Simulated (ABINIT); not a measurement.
# Ag3SI (Pm-3m): G0W0 with ABINIT, start to end, part 3 of 3

Aim: the G0W0 gap of Ag3SI (Pm-3m) on PBEsol with spin-orbit coupling, step by step.

ABINIT 10.8.3; PBEsol and many-body steps on it, plane waves. Known limits of the many-body steps: not at the basis limit; mesh may overstate the screening; screening head approximate; d shell near the gap, gap tends to lie low; coarse k mesh.

So far. Step 4 (Empty states on the mesh, 2×2×2 mesh, 202 bands): On this mesh the gap is 0.492 eV. Step 5 (Screening, 2×2×2 mesh, 184 bands, screening to 98 eV): Local fields lower ε∞ by 6 %. On a Γ-centred mesh this coarse the value itself is usually too large, while a short band sum pulls it down.

## (6) Self-energy, 2×2×2 mesh, 184 bands, screening to 98 eV

The self-energy is evaluated for the states that the input lists, and the levels follow from it, in one-shot runs by the linearised quasiparticle equation.

This step: G0W0 on PBEsol with spin-orbit coupling, plane waves, norm-conserving pseudopotentials.

The input, run.abi:

```
acell 3*1.0 Angstrom
rprim 
  4.890000000000 0.000000000000 0.000000000000
  0.000000000000 4.890000000000 0.000000000000
  0.000000000000 0.000000000000 4.890000000000
ntypat 3
znucl 47 16 53
natom 5
typat 1 1 1 2 3
xred 
  0.500000000000 0.500000000000 0.000000000000
  0.000000000000 0.500000000000 0.500000000000
  0.500000000000 0.000000000000 0.500000000000
  0.500000000000 0.500000000000 0.500000000000
  0.000000000000 0.000000000000 0.000000000000
pp_dirpath "pseudos"
pseudos "Ag.upf, S.upf, I.upf"
ecut 37
nspinor 2
ngkpt 2 2 2
nshiftk 1
shiftk 0 0 0
kptopt 1
chksymbreak 0
istwfk *1
occopt 1
irdwfk 1
optdriver 4
nband 184
gwcalctyp 0
ecutsigx 37
symsigma 0
nkptgw 2
kptgw 
  0.5000000000 0.5000000000 0.0000000000
  0.0000000000 0.0000000000 0.0000000000
bdgw 
  67 74
  67 76
ecuteps 3.6
irdscr 1
ppmodel 1
indata_prefix "in"
outdata_prefix "out"
tmpdata_prefix "tmp"
```

On the command line:

```
> OMP_NUM_THREADS=1 mpirun -n 4 abinit run.abi > log
```

Numbers of over 12 decimals in the logs are rounded to 6 here.

What it wrote:

```text
.Version 10.8.3 of ABINIT. v10.8.2 released Aug 2026.

 Symmetries : space group Pm -3 m (#221); Bravais cP (primitive cubic)
[... echo of the input left out ...]
== DATASET  1 ==================================================================
-   mpi_nproc: 4, omp_nthreads: 1 (-1 if OMP is not activated)

--- !DatasetInfo
iteration_state: {dtset: 1, }
dimensions: {natom: 5, nkpt: 4, mband: 184, nsppol: 1, nspinor: 2, nspden: 1, mpw: 8480, }
cutoff_energies: {ecut:  37.0, pawecutdg:  -1.0, }
electrons: {nelect:   7.00000000E+01, charge:   0.00000000E+00, occopt:   1.00000000E+00, tsmear:   1.00000000E-02, }

 SIGMA: Calculation of the GW corrections

 Based on a program developped by R.W. Godby, V. Olevano, G. Onida, and L. Reining.
 Incorporated in ABINIT by V. Olevano, G.-M. Rignanese, and M. Torrent.
.Using double precision arithmetic ; gwpc =  8

[... cell and pseudopotentials left out ...]
--------------------------------------------------------------------------------

 ==== K-mesh for the wavefunctions ====
 Number of points in the irreducible wedge :     4
[... list of points left out ...]
 Together with 48 symmetry operations and time-reversal symmetry
 yields     8 points in the full Brillouin Zone.

 ==== Q-mesh for screening function ====
 Number of points in the irreducible wedge :     4
[... list of points left out ...]
 Together with 48 symmetry operations and time-reversal symmetry
 yields     8 points in the full Brillouin Zone.

 vcoul_init : cutoff-mode = AUXILIARY_FUNCTION
 q-points for optical limit:   1
     1)      0.000010    0.000020    0.000030
 setmesh: FFT mesh size selected  =    54x   54x   54
          total number of points  =       157464

 Number of electrons calculated from density =   70.0000; Expected =   70.0000
 average of density, n =  0.088710
 r_s =    1.3910
 omega_plasma =   28.7305 [eV]

 === KS Band Gaps ===
  >>>> For spin  1
   Minimum direct gap =   0.7133 [eV], located at k-point      :   0.5000  0.5000  0.0000
   Fundamental gap    =   0.4918 [eV], Top of valence bands at :   0.5000  0.5000  0.0000
                                       Bottom of conduction at :   0.0000  0.0000  0.0000
 SIGMA fundamental parameters:
 PLASMON POLE MODEL  1
 number of plane-waves for SigmaX                 8409
 number of plane-waves for SigmaC and W            251
 number of plane-waves for wavefunctions          8409
 number of bands                                   184
 number of independent spin polarizations            1
 number of spinorial components                      2
 number of k-points in IBZ                           4
 number of q-points in IBZ                           4
 number of symmetry operations                      48
 number of k-points in BZ                            8
 number of q-points in BZ                            8
 number of frequencies for dSigma/dE                 9
 frequency step for dSigma/dE [eV]                0.25
 number of omega for Sigma on real axis              0
 max omega for Sigma on real axis  [eV]           0.00
 zcut for avoiding poles [eV]                     0.10

 EPSILON^-1 parameters (SCR file):
 dimension of the eps^-1 matrix on file            251
 dimension of the eps^-1 matrix used               251
 number of plane-waves for wavefunctions          8409
 number of bands                                   184
 number of q-points in IBZ                           4
 number of frequencies                               2
 number of real frequencies                          1
 number of imag frequencies                          1

 matrix elements of self-energy operator (all in [eV])

 Perturbative Calculation

--- !SelfEnergy_ee
iteration_state: {dtset: 1, }
kpoint     : [   0.500,    0.500,    0.000, ]
spin       : 1
KS_gap     :    0.713
QP_gap     :    1.434
Delta_QP_KS:    0.721
data: !SigmaeeData |
     Band     E0 <VxcDFT>   SigX SigC(E0)      Z dSigC/dE  Sig(E)    E-E0       E
       67   5.688 -16.924 -19.934   3.218   0.790  -0.266 -16.760   0.164   5.853
       68   5.688 -16.924 -19.934   3.218   0.790  -0.266 -16.760   0.164   5.853
       69   5.942 -17.376 -20.314   3.169   0.790  -0.266 -17.193   0.183   6.125
       70   5.942 -17.376 -20.314   3.169   0.790  -0.266 -17.193   0.183   6.125
       71   6.655 -11.403  -6.801  -3.485   0.809  -0.236 -10.499   0.904   7.559
       72   6.655 -11.403  -6.801  -3.484   0.809  -0.236 -10.499   0.904   7.559
       73   7.602  -9.361  -5.323  -3.338   0.814  -0.228  -8.790   0.570   8.172
       74   7.602  -9.361  -5.323  -3.338   0.814  -0.228  -8.790   0.571   8.172

--- !SelfEnergy_ee
iteration_state: {dtset: 1, }
kpoint     : [   0.000,    0.000,    0.000, ]
spin       : 1
KS_gap     :    2.099
QP_gap     :    3.003
Delta_QP_KS:    0.903
data: !SigmaeeData |
     Band     E0 <VxcDFT>   SigX SigC(E0)      Z dSigC/dE  Sig(E)    E-E0       E
       67   4.334 -11.439 -14.126   2.671   0.788  -0.268 -11.452  -0.013   4.322
       68   4.334 -11.439 -14.143   2.683   0.788  -0.269 -11.456  -0.017   4.317
[...]
72   6.434 -15.099 -11.329  -2.664   0.798  -0.252 -14.216   0.883   7.317
       73   7.711 -12.975  -8.559  -3.268   0.807  -0.240 -12.049   0.927   8.637
       74   7.711 -12.975  -8.559  -3.268   0.807  -0.240 -12.048   0.927   8.638
       75   7.711 -12.975  -8.559  -3.267   0.807  -0.240 -12.048   0.927   8.637
       76   7.711 -12.975  -8.559  -3.267   0.807  -0.240 -12.048   0.928   8.638

== END DATASET(S) ==============================================================
================================================================================

 -outvars: echo values of variables after computation  --------
           etotal      0.0000000000E+00
            nband         184
             nkpt           4
          spgroup         221
 [... the other variables as echoed above ...]

 Calculation completed.
```

Elapsed: 72 s, on 4 MPI ranks of Arm Neoverse V1, shared host; peak memory 2.7 GiB.

This step gave:

```yaml
g0w0_gap_on_the_points_computed: 1.192 eV
starting_gap_on_the_mesh: 0.4917 eV
k_of_the_valence_top: 0.5, 0.5, 0
k_of_the_conduction_bottom: 0, 0, 0
z_at_the_valence_top: 0.79
z_at_the_conduction_bottom: 0.798
least_direct_g0w0_gap_on_the_computed_points: 1.434 eV
```

The gap on the mesh goes from 0.49 eV to 1.19 eV, a correction of +0.70 eV.

Limits: finite bands, cutoff and mesh; screening head approximate; d shell near the gap, gap tends to lie low; coarse k mesh. v1 is the top filled band, c1 the lowest empty one. Levels before and after the correction, in eV, zero at the valence-band top of each column:

```tsv
	conduction bottom	valence top
Kohn-Sham	0.49	0.00
G0W0	1.19	0.00
```

```tsv
	level	energy (eV)
Kohn-Sham	(0.5 0.5 0) v3	-0.253
Kohn-Sham	(0.5 0.5 0) v2-v1	0.000
Kohn-Sham	(0.5 0.5 0) c1-c2	0.713
Kohn-Sham	(0.5 0.5 0) c3	1.660
Kohn-Sham	Γ v3	-1.608
Kohn-Sham	Γ v2	-1.608
Kohn-Sham	Γ v1	-1.608
Kohn-Sham	Γ c1-c2	0.492
Kohn-Sham	Γ c3	1.769
G0W0	(0.5 0.5 0) v3	-0.272
G0W0	(0.5 0.5 0) v2-v1	0.000
G0W0	(0.5 0.5 0) c1-c2	1.434
G0W0	(0.5 0.5 0) c3	2.047
G0W0	Γ v3	-1.808
G0W0	Γ v2	-1.792
G0W0	Γ v1	-1.811
G0W0	Γ c1-c2	1.192
G0W0	Γ c3	2.512
```

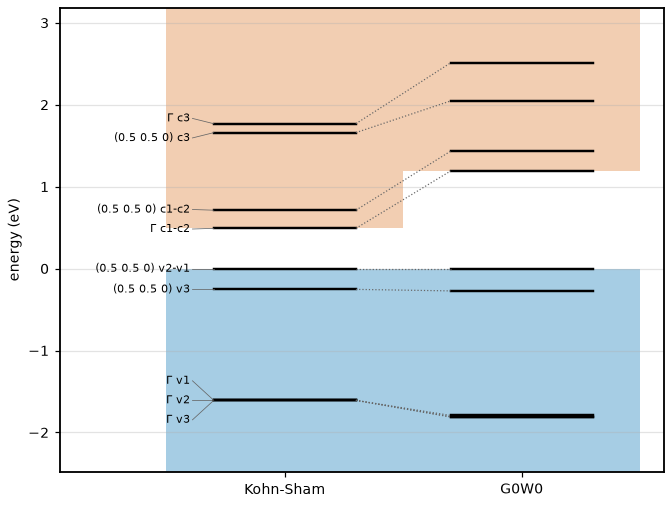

Levels before and after the correction. Shaded: valence and conduction bands.

## (7) Where the time went

Times are wall times on 4 MPI ranks of Arm Neoverse V1, shared host, good to a factor of about two.

```tsv
step	time	share	memory (GiB)
ground state	7.9 min	34 %	0.68
bands along the symmetry lines	8.8 min	38 %	0.96
empty states on the mesh	4 min	17 %	0.63
screening	86 s	6 %	3.0
self-energy	72 s	5 %	2.7
```

## (8) Summary of results

* PBEsol gap: 0.49 eV, indirect
* G0W0 gap on the mesh: 1.19 eV
* GW settings: 2×2×2 mesh, 184 bands, screening to 98 eV, Godby-Needs plasmon pole
* known limits: not at the basis limit; mesh may overstate the screening; screening head approximate; d shell near the gap, gap tends to lie low; coarse k mesh

What this shows: G0W0 moves the gap on the mesh from 0.49 eV to 1.19 eV (+0.70 eV), with Z of 0.79 and 0.80 at the edges. Local fields lower the RPA ε∞ on this mesh from 27.93 to 26.20; a Γ-centred mesh this coarse tends to raise both, most where the direct gap is narrow, while a short band sum lowers them. Only 2 of the mesh's irreducible points were corrected, so a valley elsewhere could overtake. Bands and cutoff are finite, so the gap is not at the basis limit. The miss can reach some tenths of an eV and take either sign; the mesh is an error of its own. In the G0W0 run levels were corrected at 2 k points alone, so a gap called «on the mesh» is the least over those, and an edge elsewhere would be missed. The 2×2×2 mesh is coarse for this cell, which bears on the long-range parts of exchange and screening. The RPA ε∞ on this mesh reaches over 25; with a narrow direct gap a coarse mesh can overstate it, and the correction is then too small. The long-wavelength limit of the screening leaves out the non-local commutator, which shifts ε∞. A d shell, filled or nearly so, lies near the gap. One-shot GW converges very slowly in bands there, not always from below, and on a semilocal start the gap tends to come out low; starts rich in exact exchange can overshoot instead.

[Paths, hosts, dates, memory and timing lines, banners, echoed tables and standing remarks are left out of the program output.]

[Logs are printed without paths, hosts, clocks, repeated set-up lines and the standing remarks that a program may print on its own settings, such as how far it seeks lower states.]

[Runs of the session that timed out or met a known fault of the program may be left out.]

[Hosts, paths, dates, database ids (printed as entryN), source tags and the programs' standing remarks are cut or masked in the printed files.]

[G0W0 gaps are taken among the corrected bands and points alone; a level outside them can change the order at an edge.]

[Where the unnamed code stands beside ABINIT at settings called matched, ABINIT's density can come from a denser mesh and the files from another edition; pairs whose starting gaps differed by over 0.03 eV were left out, so agreement reads better than it is.]
